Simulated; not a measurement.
# MgTe: holes along c and perpendicular to it

MgTe in the hexagonal space group P6₃/mmc, with a = 4.137 Å and c = 6.742 Å. The plot compares the c axis with directions perpendicular to it, at 300 K. The bands were computed in the unnamed code with LDA on 18 × 18 × 10 k-points. The Boltzmann equation is solved for rigid bands with a constant relaxation time τ. The cell was relaxed with the same functional.

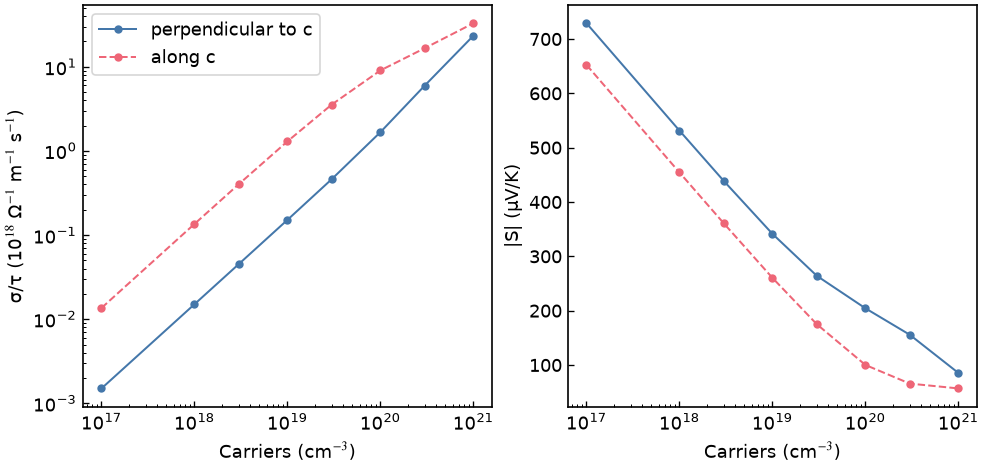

At 10²⁰ holes per cm³ σ/τ is 5.4 times as large along c as perpendicular to it, while |S| differs by 104 µV/K (204 perpendicular to c, 100 along it). The ratio is that of σ/τ; a relaxation time that depends on direction would change it. Spin–orbit coupling is left out; it would split the bands at the edges, which can change the curves for holes most. MgTe normally takes another structure (P6₃mc).

Measured cost of this study's runs, whether or not they are used above (unnamed code, LDA, MgTe, 4 atoms, cutoff 420 eV), all on 2 threads of Arm Neoverse V1, shared host:

| run | k-mesh | dense mesh | runs | wall time |
| --- | --- | --- | --- | --- |
| SCF | 6×6×4 | – | 1 | 2 s |
| cell relaxation | 9×9×4 | – | 2 | 13 to 19 s each |
| SCF, dense-mesh levels and bands, from a saved state | 9×9×4 | 18×18×10 | 1 | 20 s |
| SCF and states at listed k-points, from a saved state | 9×9×4 | – | 3 | 4.4 to 13 s each |
